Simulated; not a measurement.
# Run report: CH$_{5}$BSSn, single-point calculation

The run: single-point calculation of CH$_{5}$BSSn. Method and program: RKS B2PLYP/def2-SVPD.

Some settings of this run were made unusual or wrong on purpose. The geometry was changed on purpose from one at this level: PBE0-D4/def2-TZVP.

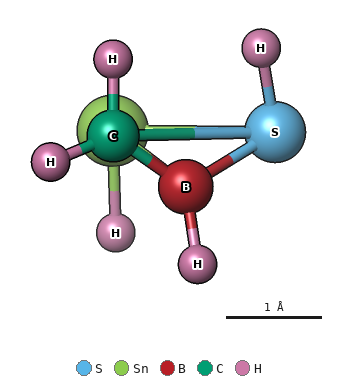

*The structure as given in the input (ball-and-stick view, seen at a tilt). Sticks mark near contacts.*

Input file:
```yaml
crystal:
  periodic: [false, false, false]
  atoms:
    - {symbol: S, position_ang: [-0.675204, 0.269788, 1.089631]}
    - {symbol: Sn, position_ang: [-0.831511, -0.316165, -0.598137]}
    - {symbol: B, position_ang: [0.277981, 0.442083, 0.217509]}
    - {symbol: C, position_ang: [0.630242, -0.341507, -0.236630]}
    - {symbol: H, position_ang: [-0.436166, -0.625230, 1.330810]}
    - {symbol: H, position_ang: [-0.985899, 0.714542, -0.996667]}
    - {symbol: H, position_ang: [0.492346, 1.242541, 0.096182]}
    - {symbol: H, position_ang: [0.531990, -1.095915, 0.030562]}
    - {symbol: H, position_ang: [1.134456, -0.331955, -0.842355]}
basis:
  gaussian: {orbitals: def2-SVPD}
hamiltonian: {xc: {name: B2PLYP}}
accuracy: high
```

Command:
```bash
dft run in.yaml --threads 4 --pin off --events-out ev --progress --plain --max-ram 10444MiB
```

The program's output:
```
Functional definition: B2PLYP
  name "B2PLYP"
  cite "Grimme, J. Chem. Phys. 124, 034108 (2006) doi:10.1063/1.2148954"
  cite "Becke, Phys. Rev. A 38, 3098 (1988) doi:10.1103/PhysRevA.38.3098"
  cite "Lee, Yang & Parr, Phys. Rev. B 37, 785 (1988) doi:10.1103/PhysRevB.37.785"
  parameter a = 0.53
  parameter c = 0.27
  exchange = (1 - a)*b88_x + a*exact_x
  correlation = (1 - c)*lyp_c + c*(mp2_os + mp2_ss)
2731 factors; integrals over basis functions are off by at most 3.7e-9 eV
mean field evaluation 1: about -18350.3955 eV, gradient 1.1e2 eV
mean field evaluation 2: about -18351.6708 eV, gradient 1.1e2 eV
mean field evaluation 4: about -18376.3184 eV, gradient 8.2e0 eV
mean field evaluation 8: about -18376.6626 eV, gradient 8.6e-1 eV
mean field evaluation 16: about -18376.6657 eV, gradient 4.4e-4 eV
mean field -18376.66567800 eV, -675.3300075151 hartree, gradient 6.3e-8 eV, S^2 0.000000; 0 other end points of the search recorded, 0 dependent functions left out
11 core orbitals not correlated: weight in the atoms' cores, before any rotation towards them, 0.998 or more for the frozen orbitals, at most 0.002 for the correlated occupied ones
reference -18376.66570077 eV, -675.3300083519 hartree; 16, 16 occupied and 112, 112 virtual orbitals, 2731 factors
second order -18.00266638 eV of doubles, -0.00000000 eV of singles
Total energy: -18381.52642069 eV, -675.5086365144 hartree
```

What the run reported:

- outcome: converged
- total energy: −18381.5264 eV
- mean-field energy: −18376.6657 eV
- SCF solution under orbital rotations: stable
- hardware: 4 threads of Arm Neoverse V1, 23 GiB of memory available, shared host
- wall time: 9 s (CPU time 34 s)
- peak memory: 0.65 GiB

What went wrong:

A setting was made wrong on purpose: squeeze. The program still converged; that alone doesn't make its numbers results for the intended system.
